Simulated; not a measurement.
Run report: TiO$_{2}$, geometry relaxation

- system: TiO$_{2}$ (P4₂/nmc, 12 atoms in the cell)
- method: DFT, PBE, plane waves, PAW, no spin polarisation

The structure derives from a Materials Project entry.

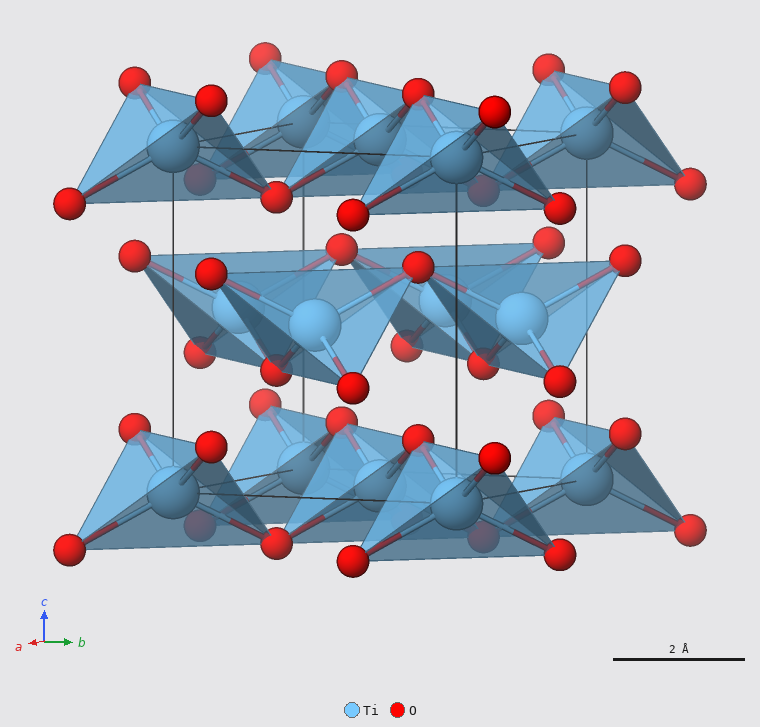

Fig. 1: The starting structure (polyhedral view of the cell of the calculation, seen at an oblique angle; polyhedra are completed across the faces of the cell).

Input:
```yaml
crystal:
  lattice:
    - [3.3886996229, -3.3886996229, 0.0]
    - [3.3886996229, 3.3886996229, 0.0]
    - [0.0, 0.0, 5.3388325407]
  atoms:
    - { symbol: Ti, position: [0.5, 0.5, 0.0] }
    - { symbol: Ti, position: [0.0, 0.0, 0.0] }
    - { symbol: Ti, position: [0.0, 0.5, 0.5] }
    - { symbol: Ti, position: [0.5, 0.0, 0.5] }
    - { symbol: O, position: [0.25, 0.75, 0.3430728564] }
    - { symbol: O, position: [0.75, 0.25, 0.3430728564] }
    - { symbol: O, position: [0.75, 0.25, 0.8430728564] }
    - { symbol: O, position: [0.25, 0.75, 0.8430728564] }
    - { symbol: O, position: [0.75, 0.75, 0.6569271436] }
    - { symbol: O, position: [0.25, 0.25, 0.6569271436] }
    - { symbol: O, position: [0.25, 0.25, 0.1569271436] }
    - { symbol: O, position: [0.75, 0.75, 0.1569271436] }
basis:
  ecutwfc: 420
kpoints:
  mp_grid: { grid: [6, 6, 4] }
hamiltonian:
  xc: pbe
scf:
  occupations: { method: methfessel_paxton, width: 0.025 }
  convergence: { dr2_threshold: 1.0e-11 }
  mixing: { algorithm: msr1, beta: 0.3 }
output:
  forces: true
  eigenvalues: true
  stress: true
relax:
  adjacent_minimum: "off"
  f_tol: 0.015
  max_steps: 60
  cell: { stress_tol: 0.15 }
```

Run on 2 threads of Intel Xeon (Sapphire Rapids), 32 GiB of memory available, shared host.

Run as:
```bash
dft run input.yaml --threads 2 --pin off --max-ram 5120MiB --backend cpu --events-out ev --progress --plain --runs-dir out
```

Output:
```
Engine: dft, x86_64-unknown-linux-gnu
Pseudopotentials: kind: paw
Pseudopotential: Ti, paw, valence charge 12, recommended cutoff 420 eV (normal), Ti.paw
Pseudopotential: O, paw, valence charge 6, recommended cutoff 420 eV (normal), O.paw
Functional definition: PBE
  parameter kappa = 0.804
  parameter beta = 0.06672455060314922
  exchange = pbe_x(kappa = kappa, mu = beta*pi^2/3)
  correlation = pbe_c(beta = beta)
Crystal: 12 atoms, lattice volume = 122.615 Å³
Basis set: ecut = 420 eV, 2333 PW (Γ), exchange–correlation on 72×72×72 points (8 copies of the dense FFT grid, shifted against one another)
Bands: 60, of which v1, the nominal top of the filled ones, is band 48 counted from 1 (47 counted from 0)
Symmetry: 32 space group operations
Space group: P42/nmc (ITA 137), of the structure as read, at distance tolerance 5.0e-5 Å
k-points: 30 of 144
Non-local potential: Ti, projectors of the file, l = 0: 3, l = 1: 2, l = 2: 3, l = 3: 1
Non-local potential: O, projectors of the file, l = 0: 2, l = 1: 2, l = 2: 1
PAW form: soft (Blöchl's): semilocal exchange-correlation on the pseudo side does not see the compensation charge
PAW one-centre angular grid: Ti, 590 points (default); XC on 64 Gauss nodes
PAW one-centre angular grid: O, 110 points (default); XC on 64 Gauss nodes
Initial density: superposition of atomic densities (neutral atoms: chi_scale 0, normalization atom), corrected by the library's trained network
Initial wavefunctions: pseudopotential atomic-orbital guess
Functional: x = pbe(κ = 0.804, μ = 0.2195149727645171), c = pbe(β = 0.06672455060314922)
SCF iter   1: F=—  HF=-14553.341682 eV  |F-HF|=—  |Δ(HF+E_count)|=         —  Δρ=3.86e-3  dr2=6.52e-3  ethr=1.77e-3  ⟨swp⟩=4.9  Hψ=6722  notcnv=0  defer=1
preconditioner: auto → Resta (q_TF=auto, 2.619 Å⁻¹)  ε∞=8.8  [insulator: Δε(μ)=2.579 eV  Ē_g=9.611 eV  σ=0.025 eV  W_gap=1.00  n_scr=28 (ndim 8)  ℏωp=26.8 eV  f_vac=0.009  D(μ)=0.00/eV (n_scr^D=0)  ε∞_Penn≈8.8]
SCF iter   2: F=—  HF=-14553.342652 eV  |F-HF|=—  |Δ(HF+E_count)|=   9.71e-4  S|Δr|=    0.00e0  Δρ=2.64e-3  dr2=2.75e-3  ethr=6.79e-6  ⟨swp⟩=1.6  Hψ=2384  notcnv=0  defer=75
SCF iter   3: F=—  HF=-14553.344997 eV  |F-HF|=—  |Δ(HF+E_count)|=   2.34e-3  S|Δr|=    0.00e0  Δρ=9.52e-4  dr2=7.00e-4  ethr=2.86e-6  ⟨swp⟩=2.0  Hψ=2308  notcnv=0  defer=75
SCF iter   4: F=—  HF=-14553.345164 eV  |F-HF|=—  |Δ(HF+E_count)|=   1.68e-4  S|Δr|=    0.00e0  Δρ=2.32e-4  dr2=4.57e-5  ethr=7.29e-7  ⟨swp⟩=2.0  Hψ=2339  notcnv=0  defer=75
SCF iter   5: F=—  HF=-14553.345492 eV  |F-HF|=—  |Δ(HF+E_count)|=   3.28e-4  S|Δr|=    0.00e0  Δρ=7.34e-5  dr2=6.86e-6  ethr=4.76e-8  ⟨swp⟩=2.0  Hψ=2533  notcnv=0  defer=75
SCF iter   6: F=—  HF=-14553.345490 eV  |F-HF|=—  |Δ(HF+E_count)|=   2.04e-6  S|Δr|=    0.00e0  Δρ=2.32e-5  dr2=6.65e-7  ethr=7.15e-9  ⟨swp⟩=2.0  Hψ=2301  notcnv=0  defer=75
SCF iter   7: F=—  HF=-14553.345490 eV  |F-HF|=—  |Δ(HF+E_count)|=   1.80e-7  S|Δr|=    0.00e0  Δρ=4.81e-6  dr2=2.60e-8  ethr=6.93e-10  ⟨swp⟩=2.0  Hψ=2326  notcnv=0  defer=75
SCF iter   8: F=—  HF=-14553.345490 eV  |F-HF|=—  |Δ(HF+E_count)|=   1.39e-8  S|Δr|=    0.00e0  Δρ=1.43e-6  dr2=2.37e-9  ethr=2.71e-11  ⟨swp⟩=2.0  Hψ=2290  notcnv=0  defer=75
SCF iter   9: F=—  HF=-14553.345490 eV  |F-HF|=—  |Δ(HF+E_count)|=   1.19e-9  S|Δr|=    0.00e0  Δρ=2.81e-7  dr2=1.12e-10  ethr=2.47e-12  ⟨swp⟩=2.3  Hψ=2652  notcnv=0  defer=75
SCF iter  10: F=-14553.345490 eV  HF=-14553.345490 eV  |F-HF|=7.28e-12  |Δ(HF+E_count)|=  6.91e-11  S|Δr|=    0.00e0  Δρ=5.53e-8  dr2=3.86e-12  ethr=1.00e-12  ⟨swp⟩=8.3  Hψ=8373  notcnv=0
SCF 1 converged in 10 iterations: F = -14553.345490 eV  dr2 = 3.86e-12
  greatest PAW one-centre occupation: 0.999 electrons in one spin orbital (limit 2), on the Ti atom at site 3 (counted from 0), in its partial waves of l = 0
relax step   1: F+E_penalty+E_count = -14553.34549020 eV  Δ(F+E_penalty+E_count) = +0.000e0 eV  max|allowed force component| = 2.468e-5 eV/Å  Δτ_max = 0.0000 Å  P = +0.023 GPa  Ω = 122.615 Å³  (10 SCF iters, accepted)
Initial density: handed on by an earlier stage of this run
Initial wavefunctions: pseudopotential atomic-orbital guess (no wavefunctions were taken with the density)
iter 1 solved again at ethr=1.33e-8 eV; its pass at ethr=3.10e-3 eV (dr2=1.27e-5 eV) is discarded
SCF iter   1: F=—  HF=-14553.345181 eV  |F-HF|=—  |Δ(HF+E_count)|=         —  Δρ=4.87e-6  dr2=1.16e-8  ethr=1.33e-8  ⟨swp⟩=3.7  Hψ=11832  notcnv=0
preconditioner: auto → Resta (q_TF=auto, 2.619 Å⁻¹)  ε∞=8.8  [insulator: Δε(μ)=2.565 eV  Ē_g=9.603 eV  σ=0.025 eV  W_gap=1.00  n_scr=28 (ndim 8)  ℏωp=26.8 eV  f_vac=0.011  D(μ)=0.00/eV (n_scr^D=0)  ε∞_Penn≈8.8]
SCF iter   2: F=—  HF=-14553.345490 eV  |F-HF|=—  |Δ(HF+E_count)|=   3.09e-4  S|Δr|=    0.00e0  Δρ=2.01e-6  dr2=3.77e-9  ethr=1.21e-11  ⟨swp⟩=3.0  Hψ=3908  notcnv=0
SCF iter   3: F=—  HF=-14553.345490 eV  |F-HF|=—  |Δ(HF+E_count)|=  3.82e-11  S|Δr|=    0.00e0  Δρ=1.16e-6  dr2=8.63e-10  ethr=3.93e-12  ⟨swp⟩=1.7  Hψ=1923  notcnv=0
SCF iter   4: F=—  HF=-14553.345490 eV  |F-HF|=—  |Δ(HF+E_count)|=  2.95e-10  S|Δr|=    0.00e0  Δρ=7.75e-7  dr2=2.80e-10  ethr=1.00e-12  ⟨swp⟩=1.0  Hψ=1800  notcnv=0
SCF iter   5: F=—  HF=-14553.345490 eV  |F-HF|=—  |Δ(HF+E_count)|=  3.38e-10  S|Δr|=    0.00e0  Δρ=4.71e-7  dr2=1.00e-10  ethr=1.00e-12  ⟨swp⟩=1.0  Hψ=1800  notcnv=0
SCF iter   6: F=—  HF=-14553.345490 eV  |F-HF|=—  |Δ(HF+E_count)|=  1.02e-10  S|Δr|=    0.00e0  Δρ=3.67e-7  dr2=6.61e-11  ethr=1.00e-12  ⟨swp⟩=1.0  Hψ=1800  notcnv=0
SCF iter   7: F=—  HF=-14553.345490 eV  |F-HF|=—  |Δ(HF+E_count)|=  6.73e-11  S|Δr|=    0.00e0  Δρ=2.60e-7  dr2=3.26e-11  ethr=1.00e-12  ⟨swp⟩=1.0  Hψ=1800  notcnv=0
SCF iter   8: F=—  HF=-14553.345490 eV  |F-HF|=—  |Δ(HF+E_count)|=  2.73e-11  S|Δr|=    0.00e0  Δρ=1.99e-7  dr2=1.94e-11  ethr=1.00e-12  ⟨swp⟩=1.0  Hψ=1800  notcnv=0
SCF iter   9: F=—  HF=-14553.345490 eV  |F-HF|=—  |Δ(HF+E_count)|=  1.82e-11  S|Δr|=    0.00e0  Δρ=1.52e-7  dr2=1.11e-11  ethr=1.00e-12  ⟨swp⟩=1.0  Hψ=1800  notcnv=0
SCF iter  10: F=-14553.345490 eV  HF=-14553.345490 eV  |F-HF|=0.00e0  |Δ(HF+E_count)|=  2.18e-11  S|Δr|=    0.00e0  Δρ=1.27e-9  dr2=1.61e-15  ethr=1.00e-12  ⟨swp⟩=5.0  Hψ=6320  notcnv=0
SCF 2 converged in 10 iterations: F = -14553.345490 eV  dr2 = 1.61e-15
relax step   2: F+E_penalty+E_count = -14553.34549020 eV  Δ(F+E_penalty+E_count) = +3.638e-12 eV  max|allowed force component| = 2.480e-5 eV/Å  Δτ_max = 0.0000 Å  P = +0.023 GPa  Ω = 122.615 Å³  stress off target by 6.31e-2 GPa  SCF on the basis re-selected at this cell (its energy is not comparable with the rows above)  (10 SCF iters)
```

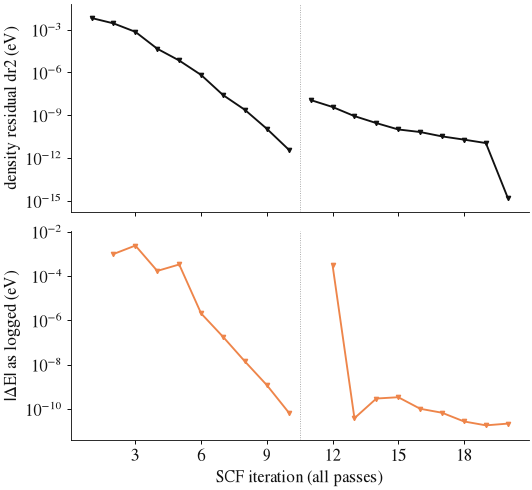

Fig. 2: Convergence of the self-consistent field: density residual dr2 and size of the energy change against the SCF iteration. The dotted lines part the SCF passes of the relaxation: geometry steps, rejected trials and re-solves on a re-selected basis. The passes take 10 and 10 iterations.

```
basis re-selected at this cell: Δ(F+E_penalty+E_count) = +3.638e-12 eV, ΔP = +0.000 GPa vs the last step (what re-selecting the basis moved, of the pressure what is left beyond the Pulay correction that the steps carried, after the strain that the cell walked since its last selection, with what the two solves' SCF thresholds leave and, on support functions, any second-order correction that the steps lacked; it is no measure of the basis error at this ecutwfc). This SCF's stress stands 6.31e-2 GPa from its target on what of the cell is left free (relax.cell.stress_tol is 1.50e-1 GPa) and its largest allowed force component is 2.48e-5 eV/Å (relax.f_tol is 1.50e-2 eV/Å): within both
SCF converged after 10 iterations
Stability not checked: this state was not tested for a lower state beside it, because cold or Methfessel-Paxton smearing, or corrected tetrahedra, fill the levels in a way that the test cannot read (fill_not_monotonic; see scf.lower_state_search)
Free energy (F): -14553.345490 eV
Harris-Foulkes:  -14553.345490 eV  (|F-HF|=0.00e0)
Internal energy: -14553.345490 eV  (E = F + TS)
E sigma→0 (E₀):  -14553.345490 eV
Fermi energy:    10.535362 eV
Step filling:    the computed levels leave a gap of 2.5653 eV = 102.6 smearing widths at the electron count; against every level under it full and every level over it empty, smearing changes F+E_penalty+E_count by +0.00e0 meV and its σ→0 estimate by +0.00e0 meV
--- Per-component energies (eV) ---
  E_band       = -729.009740
  E_kinetic    = 2491.477560
  E_local      = -5778.657430  (includes V_loc(G=0)·N_el)
  E_nonlocal   = 396.488014
  E_hartree    = 2180.961005
  E_xc         = -984.649230
  E_vxc        = -1246.949585  (∫ρ·V_xc dr)
  E_paw        = -5444.810695  (= ΣΔE_a)
  E_vpaw       = -953.310478  (= ΣTr[D̂ρ^β])
  E_aug_tail   = 0.020170  (compensation charges beyond the density's cutoff)
  E_ewald      = -7414.174884
  E_smearing   = -0.000000  (= −TS)
  E_closure    = 0.000000  (closes the sum)
  Σ components = -14553.345490   (vs F -14553.345490, Δ=0.00e0)
--- Forces (eV/Å), atoms counted from 1 ---
  atom   1  Ti     0.00000000     0.00000000     0.00000000
  atom   2  Ti     0.00000000     0.00000000     0.00000000
  atom   3  Ti    -0.00000000     0.00000000     0.00000000
  atom   4  Ti    -0.00000000     0.00000000     0.00000000
  atom   5  O     -0.00000000    -0.00000000    -0.00002480
  atom   6  O     -0.00000000    -0.00000000    -0.00002480
  atom   7  O      0.00000000     0.00000000    -0.00002480
  atom   8  O      0.00000000     0.00000000    -0.00002480
  atom   9  O      0.00000000     0.00000000     0.00002480
  atom  10  O      0.00000000     0.00000000     0.00002480
  atom  11  O      0.00000000    -0.00000000     0.00002480
  atom  12  O      0.00000000    -0.00000000     0.00002480
  max |Σ_I F_I| component: 1.08e-18 eV/Å
--- Stress (GPa, compression-positive) ---
        0.002583      -0.000000       0.000000
       -0.000000       0.002583       0.000000
        0.000000       0.000000       0.063103
  P = ⅓ Tr σ = 0.0228 GPa (0.228 kbar)
--- Band table (eV; the first three rows and the last of 30) ---
  k-point 0: bands = ["-47.1624", "-47.1490", "-47.1379", "-47.1379", "-23.5502", "-23.5406", "-23.5406", "-23.4552", "-23.4552", "-23.4331", "-23.4331", "-23.4094", "-23.3415", "-23.3415", "-23.3078", "-23.3078", "-8.6624", "-7.3719", "-7.0130", "-6.9854", "-6.9854", "-6.8330", "-6.8330", "-6.6414", "4.0817", "4.0817", "4.5767", "5.0845", "5.0845", "5.1465", "5.7668", "5.7668", "6.2344", "6.2344", "6.7730", "6.7730", "7.0920", "7.0920", "7.1279", "7.6042", "7.6042", "8.2692", "8.2692", "8.7062", "8.7062", "8.7573", "9.2353", "9.2353", "11.8179", "12.0109", "12.0109", "12.1824", "12.5450", "12.5450", "12.6659", "13.0748", "13.0748", "13.9853", "14.1275", "14.1275"]
  k-point 1: bands = ["-47.1605", "-47.1510", "-47.1379", "-47.1379", "-23.5301", "-23.5282", "-23.5282", "-23.4678", "-23.4678", "-23.4332", "-23.4332", "-23.4306", "-23.3366", "-23.3366", "-23.3127", "-23.3127", "-8.5059", "-7.6141", "-6.9646", "-6.9646", "-6.9449", "-6.8570", "-6.8570", "-6.6638", "4.2659", "4.2659", "4.8608", "5.1447", "5.1447", "5.6337", "5.6337", "5.6466", "6.3669", "6.3669", "6.5341", "6.5341", "6.6652", "7.1104", "7.1104", "7.4756", "7.4756", "8.1457", "8.2536", "8.2536", "8.6665", "8.6665", "9.2439", "9.2439", "11.8694", "12.1270", "12.1704", "12.1704", "12.6773", "12.6773", "12.8147", "13.0291", "13.0291", "13.6084", "13.8990", "13.8990"]
  k-point 2: bands = ["-47.1557", "-47.1557", "-47.1379", "-47.1379", "-23.4981", "-23.4981", "-23.4981", "-23.4981", "-23.4808", "-23.4808", "-23.4333", "-23.4333", "-23.3262", "-23.3262", "-23.3231", "-23.3231", "-8.0962", "-8.0962", "-6.9124", "-6.9124", "-6.9124", "-6.9124", "-6.7880", "-6.7880", "4.5414", "4.5414", "5.2233", "5.2233", "5.3843", "5.3843", "5.6846", "5.6846", "6.1135", "6.1135", "6.8240", "6.8240", "6.8396", "6.8396", "7.3244", "7.3244", "7.3244", "7.3244", "7.6902", "7.6902", "8.8805", "8.8805", "9.2526", "9.2526", "11.9962", "11.9962", "12.3640", "12.3640", "12.8904", "12.8904", "12.8904", "12.8904", "13.1753", "13.1753", "13.6701", "13.6701"]
  k-point 29: bands = ["-47.1468", "-47.1468", "-47.1468", "-47.1468", "-23.5411", "-23.5411", "-23.5411", "-23.5411", "-23.4241", "-23.4241", "-23.4241", "-23.4241", "-23.3162", "-23.3162", "-23.3162", "-23.3162", "-7.4610", "-7.4610", "-7.4610", "-7.4610", "-6.9460", "-6.9460", "-6.9460", "-6.9460", "5.1520", "5.1520", "5.1520", "5.1520", "5.9029", "5.9029", "5.9029", "5.9029", "6.0269", "6.0269", "6.0269", "6.0269", "7.4557", "7.4557", "7.4557", "7.4557", "7.4807", "7.4807", "7.4807", "7.4807", "8.6784", "8.6784", "8.6784", "8.6784", "12.0631", "12.0631", "12.0631", "12.0631", "12.8027", "12.8027", "12.8027", "12.8027", "13.0793", "13.0793", "13.0793", "13.0793"]
--- Relaxed structure (1 steps of the walk, 1 accepted, 1 SCFs on fresh bases) ---
  F+E_penalty+E_count = -14553.34549020 eV   max|allowed force component| = 2.480e-5 eV/Å   (the final SCF, on the basis selected at the relaxed cell)
  cell:  # Å, volume = 122.6147 Å³
    - [3.3886996229, -3.3886996229, 0.0]
    - [3.3886996229, 3.3886996229, 0.0]
    - [0.0, 0.0, 5.3388325407]
  atoms:
    - { symbol: Ti, position: [0.5, 0.5, 0.0] }
    - { symbol: Ti, position: [0.0, 0.0, 0.0] }
    - { symbol: Ti, position: [0.0, 0.5, 0.5] }
    - { symbol: Ti, position: [0.5, 0.0, 0.5] }
    - { symbol: O, position: [0.24999999999999994, 0.75, 0.3430728564] }
    - { symbol: O, position: [0.75, 0.24999999999999994, 0.3430728564] }
    - { symbol: O, position: [0.75, 0.24999999999999994, 0.8430728564] }
    - { symbol: O, position: [0.24999999999999994, 0.75, 0.8430728564] }
    - { symbol: O, position: [0.7500000000000001, 0.7500000000000001, 0.6569271436] }
    - { symbol: O, position: [0.25, 0.25, 0.6569271436] }
    - { symbol: O, position: [0.25, 0.25, 0.1569271436] }
    - { symbol: O, position: [0.7500000000000001, 0.7500000000000001, 0.1569271436] }
```

Trajectory as extended XYZ (Å, eV, eV/Å), 2 frames, from step=1 to step=2:
```
12
Lattice="3.3887 -3.3887 0.0000 3.3887 3.3887 0.0000 0.0000 0.0000 5.3388" Properties=species:S:1:pos:R:3:forces:R:3 step=1 energy=-14553.34549 pressure_GPa=0.02
Ti    3.3887    0.0000    0.0000    0.0000   0.0000   0.0000
Ti    0.0000    0.0000    0.0000    0.0000   0.0000   0.0000
Ti    1.6944    1.6944    2.6694    0.0000   0.0000   0.0000
Ti    1.6944   -1.6944    2.6694    0.0000   0.0000   0.0000
O     3.3887    1.6944    1.8316    0.0000   0.0000   0.0000
O     3.3887   -1.6944    1.8316    0.0000   0.0000   0.0000
O     3.3887   -1.6944    4.5010    0.0000   0.0000   0.0000
O     3.3887    1.6944    4.5010    0.0000   0.0000   0.0000
O     5.0830    0.0000    3.5072    0.0000   0.0000   0.0000
O     1.6944    0.0000    3.5072    0.0000   0.0000   0.0000
O     1.6944    0.0000    0.8378    0.0000   0.0000   0.0000
O     5.0830    0.0000    0.8378    0.0000   0.0000   0.0000
12
Lattice="3.3887 -3.3887 0.0000 3.3887 3.3887 0.0000 0.0000 0.0000 5.3388" Properties=species:S:1:pos:R:3:forces:R:3 step=2 energy=-14553.34549 pressure_GPa=0.02
Ti    3.3887    0.0000    0.0000    0.0000   0.0000   0.0000
Ti    0.0000    0.0000    0.0000    0.0000   0.0000   0.0000
Ti    1.6944    1.6944    2.6694    0.0000   0.0000   0.0000
Ti    1.6944   -1.6944    2.6694    0.0000   0.0000   0.0000
O     3.3887    1.6944    1.8316    0.0000   0.0000   0.0000
O     3.3887   -1.6944    1.8316    0.0000   0.0000   0.0000
O     3.3887   -1.6944    4.5010    0.0000   0.0000   0.0000
O     3.3887    1.6944    4.5010    0.0000   0.0000   0.0000
O     5.0830    0.0000    3.5072    0.0000   0.0000   0.0000
O     1.6944    0.0000    3.5072    0.0000   0.0000   0.0000
O     1.6944    0.0000    0.8378    0.0000   0.0000   0.0000
O     5.0830    0.0000    0.8378    0.0000   0.0000   0.0000
```

Results in brief:

| quantity | value |
| --- | --- |
| outcome | converged |
| space group (tolerance 0.01 Å) | P4₂/nmc (137) |
| electrons treated | 96 |
| free energy | −14553.3455 eV |
| Fermi energy | 10.535 eV |
| gap on the k-point mesh | 2.57 eV |
| pressure | 0.02 GPa |
| final volume | 122.61 Å³ |
| largest force (length of the vector) at the end | under 0.001 eV/Å |
| final cell | a = 4.792 Å, b = 4.792 Å, c = 5.339 Å, α = 90.00°, β = 90.00°, γ = 90.00° |
| wall time | 20 s (CPU time 40 s) |
| peak memory | 0.58 GiB |

Notes:

Settings chosen away from the usual ones: scf.convergence.dr2_threshold set to 1e-11; scf.mixing.algorithm set to msr1; scf.mixing.beta set to 0.3; scf.occupations.method set to methfessel_paxton (from gaussian); scf.occupations.width set to 0.025 (from 0.02).
